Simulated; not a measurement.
# Run report: TaMo7S16, field-gradient calculation (part 1 of 3)

The run: field-gradient calculation of TaMo7S16 (defect cell, 24 atoms in the cell). Method and program: DFT, PBE, plane waves, PAW, spin-polarised.

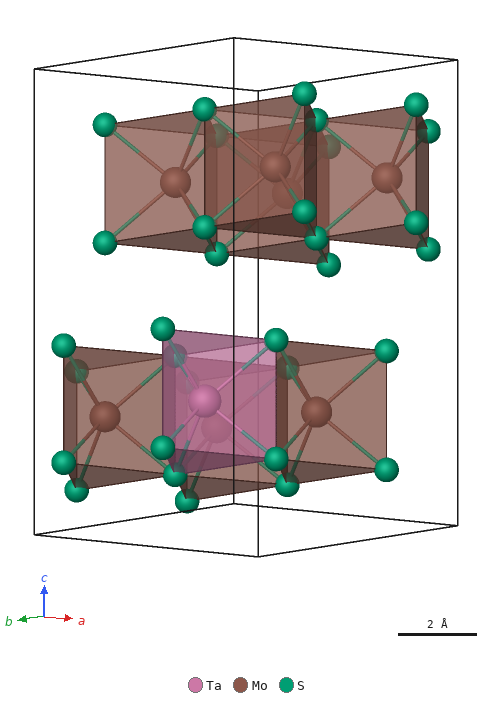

Figure 1. The input geometry (polyhedral view of the cell of the calculation, seen at an oblique angle; polyhedra are completed across the faces of the cell). An atom can appear more than once, as a periodic image.

**Summary**

- outcome: converged
- electrons treated: 207
- free energy: −59078.7751 eV
- Fermi energy: 10.547 eV
- net moment of the cell: 0.00 μB
- integrated absolute moment: 0.00 μB
- pressure: 3.68 GPa
- field gradient V_zz (10²¹ V/m²): Ta −16.80, Mo −5.32, Mo −5.32, Mo −5.32, Mo −7.42, Mo −7.42, Mo −7.42, Mo −7.22 (the first 8 of 24 sites)
- largest force (length of the vector): 0.013 eV/Å
- hardware: 4 threads of Arm Neoverse V1, 24 GiB of memory available, shared host
- wall time: 3.7 min (CPU time 14 min)
- peak memory: 2.6 GiB

Settings chosen away from the usual ones: basis.ecutwfc = "450 eV". The program warns: the field gradients leave out spin–orbit coupling; some starting moments were not kept. Spin–orbit coupling is left out, which matters for Ta.

**Input**
```yaml
crystal:
  lattice:
    - [6.338, 0.0, 0.0]
    - [-3.169, 5.4888690092, 0.0]
    - [0.0, 0.0, 12.324]
  atoms:
    - { symbol: Ta, position: [0.1672850976, 0.3337777519, 0.2504038945], spin: 1.0 }
    - { symbol: Mo, position: [0.1680514377, 0.834190686, 0.2503932245] }
    - { symbol: Mo, position: [0.6670827754, 0.3332265955, 0.2504094846] }
    - { symbol: Mo, position: [0.6670678517, 0.8341987202, 0.2504057441] }
    - { symbol: Mo, position: [0.3340803911, 0.1671821528, 0.7500678033] }
    - { symbol: Mo, position: [0.3340845977, 0.6672417932, 0.7500675034] }
    - { symbol: Mo, position: [0.83402368, 0.1671806582, 0.7500569362] }
    - { symbol: Mo, position: [0.8340636864, 0.6672022202, 0.7500620899] }
    - { symbol: S, position: [0.1674047793, 0.3338744091, 0.6234110935] }
    - { symbol: S, position: [0.1675062241, 0.8339233922, 0.6233803381] }
    - { symbol: S, position: [0.6673306504, 0.3337564928, 0.6233766291] }
    - { symbol: S, position: [0.667335975, 0.8339136225, 0.6233755845] }
    - { symbol: S, position: [0.3362377711, 0.1650891929, 0.1228803495] }
    - { symbol: S, position: [0.3361942155, 0.6714198084, 0.1228855128] }
    - { symbol: S, position: [0.8297129108, 0.1650344485, 0.1228653946] }
    - { symbol: S, position: [0.8340909316, 0.6672342222, 0.1247064673] }
    - { symbol: S, position: [0.1673874809, 0.3338662476, 0.8767221777] }
    - { symbol: S, position: [0.1674999571, 0.8339196891, 0.8767613245] }
    - { symbol: S, position: [0.6673474972, 0.3337591272, 0.8767566037] }
    - { symbol: S, position: [0.6673496362, 0.833927487, 0.8767580044] }
    - { symbol: S, position: [0.3361750581, 0.1650644896, 0.377917465] }
    - { symbol: S, position: [0.3361327957, 0.6713765605, 0.3779040788] }
    - { symbol: S, position: [0.8297098418, 0.1650254836, 0.3779647051] }
    - { symbol: S, position: [0.8340871107, 0.667237027, 0.3760893071] }
magnetization:
  spin_polarized: true
kpoints:
  mp_grid: { grid: [4, 4, 2] }
scf:
  occupations: { method: fermi_dirac, width: 0.01 }
hamiltonian:
  xc: pbe
  pseudopotentials: { kind: paw }
output:
  forces: true
  stress: true
  populations: true
  efg:
    quadrupole_moments_barn: { Ta: 3.17, Mo: -0.022, S: -0.0694 }
    contact_densities: true
  write_density: true
  write_potential: true
  elf: true
  volumetric_format: npy
basis:
  ecutwfc: "450 eV"
```

Command:
```bash
dft run input.yaml --threads 4 --pin off --max-ram 8192MiB --backend cpu --events-out ev --progress --plain --runs-dir out
```

**What the program printed**
```
Mo, Ta: output.efg is read without spin–orbit coupling, which moves field gradients at and beside such atoms by some per cent and up to a factor of two; PAW files take it under magnetization.noncollinear and magnetization.spin_orbit
Engine: dft, aarch64-unknown-linux-gnu
Pseudopotentials: kind: paw
Pseudopotential: Ta, paw, valence charge 13, recommended cutoff 420 eV (normal), Ta.paw
Pseudopotential: Mo, paw, valence charge 14, recommended cutoff 420 eV (normal), Mo.paw
Pseudopotential: S, paw, valence charge 6, recommended cutoff 420 eV (normal), S.paw
Functional definition: PBE
  parameter kappa = 0.804
  parameter beta = 0.06672455060314922
  exchange = pbe_x(kappa = kappa, mu = beta*pi^2/3)
  correlation = pbe_c(beta = beta)
Crystal: 24 atoms, lattice volume = 428.733 Å³
Basis set: ecut = 450 eV, 9199 PW (Γ), exchange–correlation on 90×90×180 points (8 copies of the dense FFT grid, shifted against one another)
Bands: 128, of which v1, the nominal top of the filled ones, is band 104 counted from 1 (103 counted from 0)
Symmetry: 1 space group operations
Space group: P1 (ITA 1), of the structure as read, at distance tolerance 7.5e-5 Å
Magnetic group: BNS 1.1 (UNI 1), of the structure as read, at distance tolerance 7.5e-5 Å
k-points: 20 of 32 (time reversal used)
Non-local potential: Ta, projectors of the file, l = 0: 3, l = 1: 2, l = 2: 2, l = 3: 1
Non-local potential: Mo, projectors of the file, l = 0: 3, l = 1: 2, l = 2: 2, l = 3: 1
Non-local potential: S, projectors of the file, l = 0: 2, l = 1: 2, l = 2: 2
PAW form: soft (Blöchl's): semilocal exchange-correlation on the pseudo side does not see the compensation charge
PAW one-centre angular grid: Ta, 590 points (default); XC on 64 Gauss nodes
PAW one-centre angular grid: Mo, 590 points (default); XC on 64 Gauss nodes
PAW one-centre angular grid: S, 110 points (default); XC on 64 Gauss nodes
Starting moments: Σ|m| = 1 μB on 1 of 24 sites
Initial wavefunctions: pseudopotential atomic-orbital guess
Functional: x = pbe(κ = 0.804, μ = 0.2195149727645171), c = pbe(β = 0.06672455060314922)
SCF iter   1: F=—  HF=-59097.959764 eV  |F-HF|=—  |Δ(HF+E_count)|=         —  Δρ=5.24e-2 (↑4.92e-2 ↓5.24e-2)  dr2=1.39e2  dr2_m=7.25e-2  M=0.706 μB ∫|m|=0.710 μB  β_m=0.30  ethr=3.10e-3  ⟨swp⟩=6.2  Hψ=21818  notcnv=0  defer=9
Mixer restart at iter 1: flushing history
preconditioner: auto → Kerker (q_TF=auto, 2.417 Å⁻¹)  [metal: Δε(μ)=0.014 eV  Ē_g=8.579 eV  σ=0.010 eV  W_gap=0.31  n_scr=110 (ndim 8)  ℏωp=21.4 eV  f_vac=0.001  D(μ)=23.25/eV (n_scr^D=222)]
spin=Collinear: Kerker preconditioning applied to the charge; magnetization (m = ρ↑ − ρ↓) channel mixes plain (no charge-response kernel on spin).
SCF iter   2: F=—  HF=-59086.505324 eV  |F-HF|=—  |Δ(HF+E_count)|=    1.15e1  Δρ=2.91e-2 (↑2.61e-2 ↓2.91e-2)  dr2=4.69e1  dr2_m=6.90e-2  M=0.146 μB ∫|m|=0.240 μB  β_m=0.45  ethr=3.10e-3  ⟨swp⟩=3.0  Hψ=9872  notcnv=0  defer=663
SCF iter   3: F=—  HF=-59081.461582 eV  |F-HF|=—  |Δ(HF+E_count)|=    5.04e0  Δρ=1.08e-2 (↑9.68e-3 ↓1.08e-2)  dr2=1.63e1  dr2_m=7.53e-3  M=0.008 μB ∫|m|=0.117 μB  β_m=0.73  ethr=3.10e-3  ⟨swp⟩=3.0  Hψ=9982  notcnv=0  defer=683
SCF iter   4: F=—  HF=-59080.153300 eV  |F-HF|=—  |Δ(HF+E_count)|=    1.31e0  Δρ=6.35e-3 (↑6.31e-3 ↓6.35e-3)  dr2=9.47e0  dr2_m=6.55e-4  M=0.005 μB ∫|m|=0.053 μB  β_m=0.80  ethr=3.10e-3  ⟨swp⟩=2.0  Hψ=6167  notcnv=0  defer=746
SCF iter   5: F=—  HF=-59079.559691 eV  |F-HF|=—  |Δ(HF+E_count)|=   5.94e-1  Δρ=7.12e-3 (↑7.12e-3 ↓6.45e-3)  dr2=6.66e0  dr2_m=5.49e-3  M=-0.008 μB ∫|m|=0.045 μB  β_m=0.72  ethr=3.10e-3  ⟨swp⟩=2.1  Hψ=6698  notcnv=0  defer=766
SCF iter   6: F=—  HF=-59078.954153 eV  |F-HF|=—  |Δ(HF+E_count)|=   6.06e-1  Δρ=5.57e-3 (↑5.57e-3 ↓4.69e-3)  dr2=1.76e0  dr2_m=6.12e-3  M=-0.078 μB ∫|m|=0.104 μB  β_m=0.69  ethr=3.10e-3  ⟨swp⟩=3.3  Hψ=6441  notcnv=0  defer=668
SCF iter   7: F=—  HF=-59078.759789 eV  |F-HF|=—  |Δ(HF+E_count)|=   1.94e-1  Δρ=2.57e-3 (↑2.57e-3 ↓1.68e-3)  dr2=4.04e-1  dr2_m=2.55e-3  M=-0.030 μB ∫|m|=0.067 μB  β_m=0.85  ethr=8.49e-4  ⟨swp⟩=2.8  Hψ=6449  notcnv=0  defer=671
SCF iter   8: F=—  HF=-59078.797229 eV  |F-HF|=—  |Δ(HF+E_count)|=   3.74e-2  Δρ=1.31e-3 (↑1.31e-3 ↓1.19e-3)  dr2=1.61e-1  dr2_m=1.39e-4  M=-0.020 μB ∫|m|=0.036 μB  β_m=0.83  ethr=1.95e-4  ⟨swp⟩=2.5  Hψ=7883  notcnv=0  defer=711
SCF iter   9: F=—  HF=-59078.784387 eV  |F-HF|=—  |Δ(HF+E_count)|=   1.28e-2  Δρ=8.70e-4 (↑8.70e-4 ↓8.13e-4)  dr2=6.75e-2  dr2_m=1.94e-5  M=-0.014 μB ∫|m|=0.022 μB  β_m=0.75  ethr=7.79e-5  ⟨swp⟩=3.3  Hψ=6284  notcnv=0  defer=711
SCF iter  10: F=—  HF=-59078.777313 eV  |F-HF|=—  |Δ(HF+E_count)|=   7.07e-3  Δρ=4.59e-4 (↑4.59e-4 ↓4.46e-4)  dr2=2.23e-2  dr2_m=6.85e-6  M=-0.009 μB ∫|m|=0.014 μB  β_m=0.88  ethr=3.26e-5  ⟨swp⟩=3.5  Hψ=6219  notcnv=0  defer=714
SCF iter  11: F=—  HF=-59078.774673 eV  |F-HF|=—  |Δ(HF+E_count)|=   2.64e-3  Δρ=2.29e-4 (↑2.19e-4 ↓2.29e-4)  dr2=2.92e-3  dr2_m=1.00e-6  M=-0.005 μB ∫|m|=0.006 μB  β_m=0.94  ethr=1.08e-5  ⟨swp⟩=3.2  Hψ=6906  notcnv=0  defer=715
SCF iter  12: F=—  HF=-59078.775264 eV  |F-HF|=—  |Δ(HF+E_count)|=   5.91e-4  Δρ=2.85e-4 (↑2.84e-4 ↓2.85e-4)  dr2=3.36e-3  dr2_m=1.06e-7  M=-0.002 μB ∫|m|=0.003 μB  β_m=0.71  ethr=1.41e-6  ⟨swp⟩=3.0  Hψ=8376  notcnv=0  defer=734
SCF iter  13: F=—  HF=-59078.774990 eV  |F-HF|=—  |Δ(HF+E_count)|=   2.73e-4  Δρ=7.22e-5 (↑6.84e-5 ↓7.22e-5)  dr2=1.22e-4  dr2_m=2.33e-7  M=-0.002 μB ∫|m|=0.002 μB  β_m=0.82  ethr=1.41e-6  ⟨swp⟩=2.0  Hψ=6544  notcnv=0  defer=723
SCF iter  14: F=—  HF=-59078.775037 eV  |F-HF|=—  |Δ(HF+E_count)|=   4.71e-5  Δρ=2.53e-5 (↑2.40e-5 ↓2.53e-5)  dr2=1.41e-5  dr2_m=3.03e-8  M=-0.001 μB ∫|m|=0.001 μB  β_m=0.91  ethr=5.90e-8  ⟨swp⟩=2.0  Hψ=7306  notcnv=0  defer=724
SCF iter  15: F=—  HF=-59078.775067 eV  |F-HF|=—  |Δ(HF+E_count)|=   2.92e-5  Δρ=6.17e-6 (↑6.17e-6 ↓5.81e-6)  dr2=1.28e-6  dr2_m=1.89e-9  M=-0.000 μB ∫|m|=0.000 μB  β_m=0.96  ethr=6.83e-9  ⟨swp⟩=2.0  Hψ=7982  notcnv=0  defer=725
SCF iter  16: F=—  HF=-59078.775067 eV  |F-HF|=—  |Δ(HF+E_count)|=   8.27e-7  Δρ=2.92e-6 (↑2.64e-6 ↓2.92e-6)  dr2=2.31e-7  dr2_m=5.33e-10  M=-0.000 μB ∫|m|=0.000 μB  β_m=0.98  ethr=6.19e-10  ⟨swp⟩=2.0  Hψ=7908  notcnv=0  defer=725
SCF iter  17: F=—  HF=-59078.775068 eV  |F-HF|=—  |Δ(HF+E_count)|=   9.25e-8  Δρ=2.59e-6 (↑2.59e-6 ↓2.39e-6)  dr2=2.70e-7  dr2_m=1.77e-10  M=-0.000 μB ∫|m|=0.000 μB  β_m=0.79  ethr=1.11e-10  ⟨swp⟩=2.0  Hψ=8456  notcnv=0  defer=725
SCF iter  18: F=-59078.775067 eV  HF=-59078.775068 eV  |F-HF|=3.57e-8  |Δ(HF+E_count)|=   2.12e-8  Δρ=1.05e-6 (↑1.05e-6 ↓9.06e-7)  dr2=4.21e-8  dr2_m=1.09e-10  M=-0.000 μB ∫|m|=0.000 μB  ethr=4.83e-11  ⟨swp⟩=14.4  Hψ=40680  notcnv=0
SCF 1 converged in 18 iterations: F = -59078.775067 eV  dr2 = 4.21e-8
  greatest PAW one-centre occupation: 1.000 electrons in one spin orbital (limit 2), on the Ta atom at site 0 (counted from 0), in its partial waves of l = 0
```

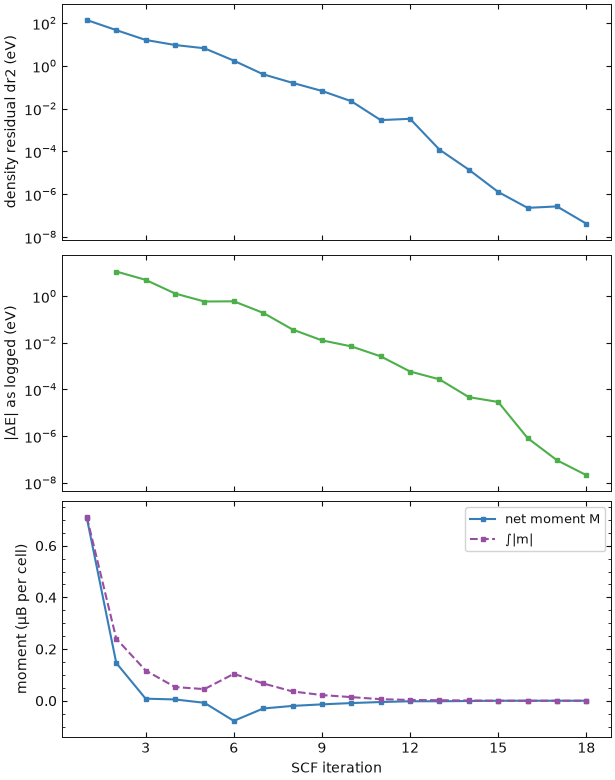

Figure 2. Convergence of the self-consistent field: density residual dr2, size of the energy change and magnetic moment against the SCF iteration. The residual falls almost steadily, with no more than small rises. The net moment goes from 0.7 to 0.0 μB per cell, and ∫|m| falls to zero.

```
WARN: the starting moments were not kept: the SCF closed with an absolute magnetisation of 9.4e-5 μB, where they sum to 1 μB in size (1 site). That is at most 0.1 of that sum. Measured as dr2_m measures the in/out step, that magnetisation stands 4.9e-10 eV from none, at or under the dr2_threshold of 1.0e-7 eV: it is no larger than a step whose dr2_m would equal this threshold. The system may hold no moment; this SCF shows only that its start led to no more than that. To try another start: raise the starting moments (crystal.atoms[].spin, magnetization.per_species, magnetization.initial_magnetization, or on a non-collinear deck that types none of these the spinor_matrix: blocks that start its atoms; where the total moment is fixed, keep their sum and leave initial_magnetization as it is; typed ones take the place of any that the run laid by itself, positive ones on a crystal's lanthanoids without a Hubbard term where scf.initial_density.shell_occupations: [] is typed) or, if the notice of its spin-set hold's release reads "site moments contracting" or "site moments show no strong build", lengthen the hold (scf.mixing.spin_hold: { on: { confirm: 4 } }). Each may lead to a state that holds a moment. A second SCF, from the converged charge density, with the starting moments and any scf.initial_density.shell_occupations laid on it anew, would have followed, and was not run: the deck does not ask for one (magnetization.retry_lost_moments is false, the default). To let it run, set magnetization.retry_lost_moments: true and run the deck again, where that key's refused combinations let it; where memory then withholds it, that run's warning says so.
SCF converged after 18 iterations
Magnetization: -0.0001 μB (103.5000 up, 103.5000 down)
Absolute magnetization: 0.0001 μB (∫|ρ↑−ρ↓|, with the PAW one-centre terms)
Spin contamination: 0.0000 ħ² per cell (⟨S²⟩ above its minimum at these occupations)
Per-site moments (μB) at R_I (Å): [(-5.449884429735276e-6, 1.0021936383751648), (-1.3977449244576159e-5, 0.9899499202969841), (-1.4323061374938665e-5, 0.9900135105174492), (-1.4278870803613535e-5, 0.9899748009118053), (-2.8089056326720634e-7, 0.992029570638121), (-2.96013310859265e-7, 0.9920330675236), (-3.065221888012915e-7, 0.9920257492793577), (-1.2890140818778196e-8, 0.9923296384101512), (1.5230346837236557e-7, 0.9921053357486731), (1.201601561149584e-7, 0.9920319713798197), (1.2345632701630804e-7, 0.9920257492793577), (1.260220953187619e-7, 0.992026045900109), (-3.401488431427589e-8, 0.9907017063969985), (-3.435062330591168e-8, 0.9907200493289877), (-1.7289147167873484e-8, 0.9907138156822648), (-1.9827399623805112e-7, 0.9899499202969841), (1.525484301367638e-7, 0.992124905432145), (1.1885274289338626e-7, 0.9920583340884644), (1.2271838147321585e-7, 0.9920507507052828), (1.2478450154531616e-7, 0.9920528012560278), (-3.2254195499991106e-8, 0.990734203606822), (-3.2729174663253755e-8, 0.990725820694927), (-2.0807377185799364e-8, 0.9907610566791041), (-1.9752732298216575e-7, 0.9899748009118053)]
Free energy (F): -59078.775067 eV
Harris-Foulkes:  -59078.775068 eV  (|F-HF|=3.57e-8)
Internal energy: -59078.772524 eV  (E = F + TS)
E sigma→0 (E₀):  -59078.773796 eV
Entropy (-TS):   -0.002544 eV (-0.106 meV/atom)
Fermi energy:    10.546981 eV
--- Per-component energies (eV) ---
  E_band       = -1255.658311
  E_kinetic    = 5180.576950
  E_local      = -15224.644049  (includes V_loc(G=0)·N_el)
  E_nonlocal   = 1466.354694
  E_hartree    = 5869.345784
  E_xc         = -3066.074508
  E_vxc        = -3219.227234  (∫ρ·V_xc dr)
  E_paw        = -40408.741175  (= ΣΔE_a)
  E_vpaw       = -1197.405815  (= ΣTr[D̂ρ^β])
  E_aug_tail   = 0.000379  (compensation charges beyond the density's cutoff)
  E_ewald      = -12895.590600
  E_smearing   = -0.002544  (= −TS)
  E_closure    = -0.000000  (closes the sum)
  Σ components = -59078.775067   (vs F -59078.775067, Δ=0.00e0)
--- Forces (eV/Å), atoms counted from 1 ---
  atom   1  Ta     0.00336975     0.00290048    -0.00118015
  atom   2  Mo     0.00506134     0.00208949     0.00211182
  atom   3  Mo    -0.00256832    -0.00360113     0.00121188
  atom   4  Mo    -0.00540778    -0.00077226     0.00147572
  atom   5  Mo     0.00146968    -0.00093920     0.00090567
  atom   6  Mo    -0.00022805     0.00161740     0.00093763
  atom   7  Mo    -0.00158506    -0.00080006     0.00238672
  atom   8  Mo    -0.00005482    -0.00026403     0.00165567
  atom   9  S     -0.00009791    -0.00012759     0.00234910
  atom  10  S     -0.00027589    -0.00019718     0.00134088
  atom  11  S      0.00025913     0.00065526     0.00144029
  atom  12  S      0.00040626    -0.00006413     0.00147955
  atom  13  S     -0.00483873     0.00049638     0.00405409
  atom  14  S     -0.00143359    -0.00291677     0.00355043
  atom  15  S      0.00434585     0.00187877     0.00513478
  atom  16  S     -0.00093108    -0.00154556     0.00385387
  atom  17  S      0.00015538    -0.00001923     0.00032956
  atom  18  S     -0.00039762    -0.00021293     0.00030054
  atom  19  S     -0.00011945     0.00063609     0.00028988
  atom  20  S      0.00040864    -0.00035255     0.00016739
  atom  21  S     -0.00186151     0.00065328    -0.00794701
  atom  22  S      0.00018920     0.00001476    -0.00660249
  atom  23  S      0.00424744     0.00211346    -0.01246574
  atom  24  S     -0.00011437    -0.00123927    -0.00678767
  max |Σ_I F_I| component: 7.58e-6 eV/Å
--- Stress (GPa, compression-positive) ---
        4.440126       0.000417       0.002869
        0.000417       4.438901       0.001929
        0.002869       0.001929       2.162915
  P = ⅓ Tr σ = 3.6806 GPa (36.806 kbar)
```
